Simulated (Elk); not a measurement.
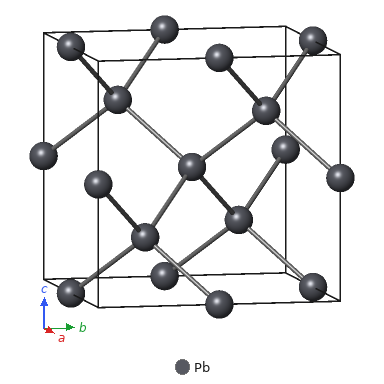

System: Pb, space group Fd-3m (No. 227). The picture shows the conventional cell.

Input file:
```
tasks
  0
  33
  43
  53

xctype
  22

rgkmax
  10.0

gmaxvr
  20.0

lmaxapw
  10

lmaxo
  8

nrmtscf
  1.5

nxlo
  2

lorbcnd
  .true.

nempty
  8

epspot
  1e-06

epsengy
  1e-05

maxscl
  120

stype
  3

swidth
  0.001837466

tforce
  .true.

plot3d
  0 0 0
  1 0 0
  0 1 0
  0 0 1
  25 25 25

tshift
  .false.

sppath
  './'

avec
  0.00000000000 6.49876824747 6.49876824747
  6.49876824747 0.00000000000 6.49876824747
  6.49876824747 6.49876824747 0.00000000000

atoms
  1
  'Pb.in'
  2
  0.2500000000 0.2500000000 0.2500000000   0.000 0.000 0.000
  0.0000000000 0.0000000000 0.0000000000   0.000 0.000 0.000

ngridk
  7 7 7
```

Launched with:
```bash
OMP_NUM_THREADS=2 elk
```

Calculation (Elk 11.2.3 (patched build)): all-electron LAPW DFT, no spin polarisation; energies at scaled volumes of the given cell, shape and fractions fixed, counted from the fit's minimum, third-order Birch-Murnaghan fit. Level: PBEsol.

```
         setting             value
          k mesh             7×7×7
     occupations       Fermi–Dirac
  smearing width           0.05 eV
      potentials  APW+lo converged
program settings         rgkmax 10
```

Predict the energy against volume. The volume takes the values 38.23, 39.05, 39.86, 40.67, 41.49, 42.30, 43.11 Å³/atom.

A third-order Birch–Murnaghan fit gives V0 = 41.33 Å³/atom, B0 = 30.3 GPa and B′ = 5.0. The energy is 25.68 meV/atom at volume 38.23 Å³/atom and 6.70 meV/atom at 43.11 Å³/atom; the lowest computed point is at volume 41.49 Å³/atom (0.04 meV/atom).

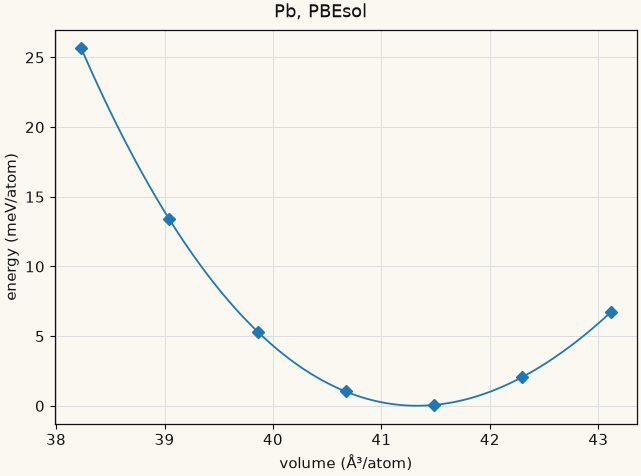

Limits of the calculation: spin-orbit coupling left out, heavy elements.

Run time: the PBEsol single point behind this (2 atoms in its input) needed 7.3 min of wall time on 2 threads of Arm Neoverse V1. The host was shared with other jobs.
